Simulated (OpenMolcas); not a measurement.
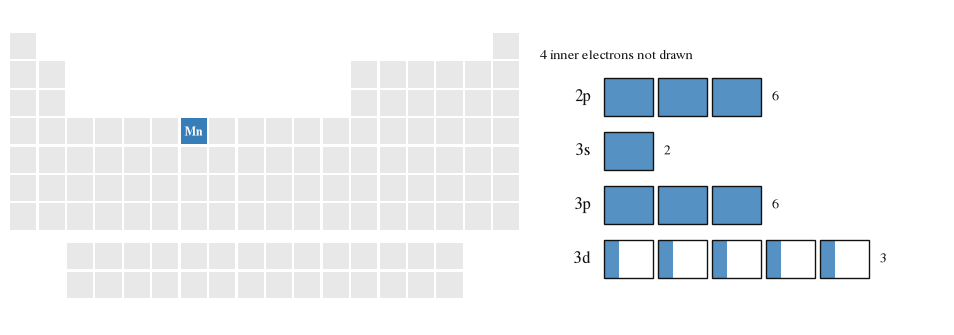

Figure 1. Left, the place of manganese in the periodic table; right, the outer shells of the leading configuration of the lowest level: a box for each of the 2l + 1 orbitals, shaded by the share of the shell that is filled, with the electron count at the right.

## Mn⁴⁺: multiconfigurational calculation

- system: Mn⁴⁺, among 6 point charges of −2.2 e at 1.66 Å, tetragonal octahedron (D4h), axial distortion 1.19, whose field is part of the energies.
- method: state-averaged SS-CASPT2, IPEA shift 0.25, imaginary shift 0.1 hartree, closed shells 3s 3p correlated, active space 3 electrons in the shell 3d, basis ANO-RCC-VDZP, DKH2 scalar Hamiltonian, spin-orbit coupling by RASSI with atomic mean-field integrals (OpenMolcas)

### The input
```
&GATEWAY
Coord
1

Mn 0.0 0.0 0.0
Basis=ANO-RCC-VDZP
Group=XYZ
NoMove
AngMom=0.0 0.0 0.0
AMFI
XField
3 Angstrom 0
1.660000 0.000000 0.000000 -2.200000
0.000000 1.660000 0.000000 -2.200000
0.000000 0.000000 1.975400 -2.200000
&SEWARD
&RASSCF
FileOrb=start.orb
Symmetry=1
Spin=4
nActEl=3 0 0
Inactive=3 6
Ras2=5 0
CIRoot=10 10 1
SDav=10
CIMx=300
Iter=120 100
PrWF=0.3
OrbListing=Nothing
MaxOrb=0
>>> COPY $Project.JobIph JOB001
&RASSCF
FileOrb=start.orb
Symmetry=1
Spin=2
nActEl=3 0 0
Inactive=3 6
Ras2=5 0
CIRoot=40 40 1
SDav=40
CIMx=300
Iter=120 100
PrWF=0.3
OrbListing=Nothing
MaxOrb=0
>>> COPY $Project.JobIph JOB002
&RASSI
NrOfJobIphs=2 10 40
1 2 3 4 5 6 7 8 9 10
1 2 3 4 5 6 7 8 9 10 11 12 13 14 15 16 17 18 19 20 21 22 23 24 25 26 27
28 29 30 31 32 33 34 35 36 37 38 39 40
IphNames
JOB001
JOB002
EJob
SpinOrbit
DIPRint=1.0
SOCoupling=1000.0
Subsets=2
Property=9
'ANGMOM' 1 'ANGMOM' 2 'ANGMOM' 3 'MLTPL  1' 1 'MLTPL  1' 2 'MLTPL  1' 3
'AMFI' 1 'AMFI' 2 'AMFI' 3
SOProperty=3
'ANGMOM' 1 'ANGMOM' 2 'ANGMOM' 3
>>> COPY JOB001 $Project.JobIph
&CASPT2
Multistate=10 1 2 3 4 5 6 7 8 9 10
NoMult
Frozen=2 3
IPEA=0.25
Imaginary=0.1
MaxIter=60
WThr=0.0 0.3 0.05
PrWF=0.5
NoMix
>>> COPY JOB002 $Project.JobIph
&CASPT2
Multistate=40 1 2 3 4 5 6 7 8 9 10 11 12 13 14 15 16 17 18 19 20 21 22
23 24 25 26 27 28 29 30 31 32 33 34 35 36 37 38 39 40
NoMult
Frozen=2 3
IPEA=0.25
Imaginary=0.1
MaxIter=60
WThr=0.0 0.3 0.05
PrWF=0.5
NoMix
```

The file start.orb holds starting orbitals from an earlier step. A driver script formed the levels outside the program, from RASSI's spin-orbit matrix and the CASPT2 energies (for multi-state variants, the effective Hamiltonian), averaged over the components of each term or state. The log and the time are those of the CASPT2 step.

Hardware: 1 thread of Arm Neoverse V1, 24 GiB of memory available, shared host.

Run as:
```bash
OMP_NUM_THREADS=1 MOLCAS_MEM=1689 MOLCAS_PROJECT=a pymolcas a.inp > a.log  # once for each step of the input, in one work folder
```

### Output (extracts)
```
--- CASPT2 ---
Orbital specifications:
      -----------------------

      Symmetry species                           1   2
                                                ag  au
      Frozen orbitals                            2   3
      Inactive orbitals                          1   3
      Active orbitals                            5   0
      Secondary orbitals                         7  13
      Deleted orbitals                           0   0
      Number of basis functions                 15  19
Type of calculation                        SS-CASPT2
      Fock operator                              state-specific
      IPEA shift                                 0.25
      Real shift                                 0.00
      Imaginary shift                            0.10
      The input orbitals will be transformed to quasi-canonical
Reference energy:       -1169.5239205660
      E2 (Non-variational):      -0.2297119967
      Shift correction:          -0.0000553066
      E2 (Variational):          -0.2297673033
      Total energy:           -1169.7536878693
      Residual norm:              0.0000001679
      Reference weight:           0.96720
      Contributions to the CASPT2 correlation energy
      Active & Virtual Only:         -0.0123196745
      One Inactive Excited:          -0.1003598085
      Two Inactive Excited:          -0.1170325138
Reference energy:       -1169.5065577186
      E2 (Non-variational):      -0.2304349220
      Shift correction:          -0.0000563701
      E2 (Variational):          -0.2304912921
      Total energy:           -1169.7370490107
      Residual norm:              0.0000004970
      Reference weight:           0.96693
      Contributions to the CASPT2 correlation energy
      Active & Virtual Only:         -0.0122436727
      One Inactive Excited:          -0.1007007034
      Two Inactive Excited:          -0.1174905459
::    CASPT2 Root  1     Total energy:  -1169.75368787
::    CASPT2 Root  2     Total energy:  -1169.73704901
::    CASPT2 Root  3     Total energy:  -1169.73704900
::    CASPT2 Root  4     Total energy:  -1169.72237680
::    CASPT2 Root  5     Total energy:  -1169.72347809
::    CASPT2 Root  6     Total energy:  -1169.70893919
::    CASPT2 Root  7     Total energy:  -1169.70893919
::    CASPT2 Root  8     Total energy:  -1169.65629071
::    CASPT2 Root  9     Total energy:  -1169.63273136
::    CASPT2 Root 10     Total energy:  -1169.63273135
--- CASPT2 ---
Orbital specifications:
      -----------------------

      Symmetry species                           1   2
                                                ag  au
      Frozen orbitals                            2   3
      Inactive orbitals                          1   3
      Active orbitals                            5   0
      Secondary orbitals                         7  13
      Deleted orbitals                           0   0
      Number of basis functions                 15  19
Type of calculation                        SS-CASPT2
      Fock operator                              state-specific
      IPEA shift                                 0.25
      Real shift                                 0.00
      Imaginary shift                            0.10
      The input orbitals will be transformed to quasi-canonical
Reference energy:       -1169.4245287027
      E2 (Non-variational):      -0.2403293632
      Shift correction:          -0.0000684503
      E2 (Variational):          -0.2403978135
      Total energy:           -1169.6649265162
      Residual norm:              0.0000001856
      Reference weight:           0.96422
      Contributions to the CASPT2 correlation energy
      Active & Virtual Only:         -0.0151832590
      One Inactive Excited:          -0.1054050001
      Two Inactive Excited:          -0.1197411041
Reference energy:       -1169.4220060207
      E2 (Non-variational):      -0.2391314264
      Shift correction:          -0.0000658938
      E2 (Variational):          -0.2391973202
      Total energy:           -1169.6612033409
      Residual norm:              0.0000003092
      Reference weight:           0.96469
      Contributions to the CASPT2 correlation energy
      Active & Virtual Only:         -0.0149747926
      One Inactive Excited:          -0.1043922488
      Two Inactive Excited:          -0.1197643850
::    CASPT2 Root  1     Total energy:  -1169.66492652
::    CASPT2 Root  2     Total energy:  -1169.66120334
::    CASPT2 Root  3     Total energy:  -1169.66120336
::    CASPT2 Root  4     Total energy:  -1169.65853229
::    CASPT2 Root  5     Total energy:  -1169.65397759
::    CASPT2 Root  6     Total energy:  -1169.64786750
::    CASPT2 Root  7     Total energy:  -1169.64243368
::    CASPT2 Root  8     Total energy:  -1169.64243366
::    CASPT2 Root  9     Total energy:  -1169.64522474
::    CASPT2 Root 10     Total energy:  -1169.63794358
::    CASPT2 Root 11     Total energy:  -1169.63794359
::    CASPT2 Root 12     Total energy:  -1169.63173854
::    CASPT2 Root 13     Total energy:  -1169.63595946
::    CASPT2 Root 14     Total energy:  -1169.62973461
::    CASPT2 Root 15     Total energy:  -1169.62114421
::    CASPT2 Root 16     Total energy:  -1169.62114421
::    CASPT2 Root 17     Total energy:  -1169.61362456
::    CASPT2 Root 18     Total energy:  -1169.61352870
::    CASPT2 Root 19     Total energy:  -1169.60427539
::    CASPT2 Root 20     Total energy:  -1169.60427539
::    CASPT2 Root 21     Total energy:  -1169.60693750
::    CASPT2 Root 22     Total energy:  -1169.59620597
::    CASPT2 Root 23     Total energy:  -1169.59620597
::    CASPT2 Root 24     Total energy:  -1169.58807739
::    CASPT2 Root 25     Total energy:  -1169.57684158
::    CASPT2 Root 26     Total energy:  -1169.57249221
::    CASPT2 Root 27     Total energy:  -1169.57249221
::    CASPT2 Root 28     Total energy:  -1169.55879013
::    CASPT2 Root 29     Total energy:  -1169.54396644
::    CASPT2 Root 30     Total energy:  -1169.53639797
```

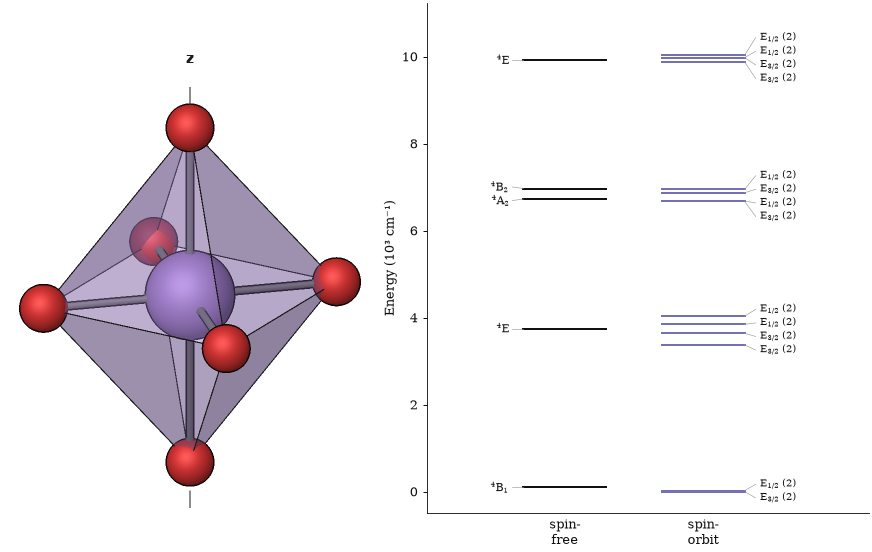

Figure 2. Mn⁴⁺ (3d³) among 6 point charges of −2.2 e at 1.66 Å, arranged as: tetragonal octahedron (D4h), axial distortion 1.19, with its levels. Labels give the representation in O, Td, D4 or D3 as the site allows (double group for half-integer spin) where it could be assigned and, in brackets, the degeneracy; spin-free states, where drawn, share the zero of the spin-orbit levels. The ground level is E₃/₂, a Kramers doublet, 100 % from states of spin multiplicity 4. Its principal g values are 1.83, 3.41 and 3.41, easy-plane. The next level lies at 20 cm⁻¹ (E₁/₂). The lowest spin-free state is ⁴B₁, from the free-ion F term; of the same spin there follow at 3,650 cm⁻¹ (⁴E), 6,630 cm⁻¹ (⁴A₂) and 6,870 cm⁻¹ (⁴B₂) above it.

### Summary

- outcome: converged
- energy of the lowest spin-free term: −1169.75369 hartree
- energy of the lowest spin-orbit level: −1169.75412 hartree
- CASPT2 correlation energy: −0.2298 hartree
- largest spread among components of a term: 0.0 cm⁻¹
- lowest reference weight: 0.959
- wall time: 3.3 s
- peak memory: 0.35 GiB

### Notes

To bear in mind: point charges lack covalency, field too small at true ligand charges.
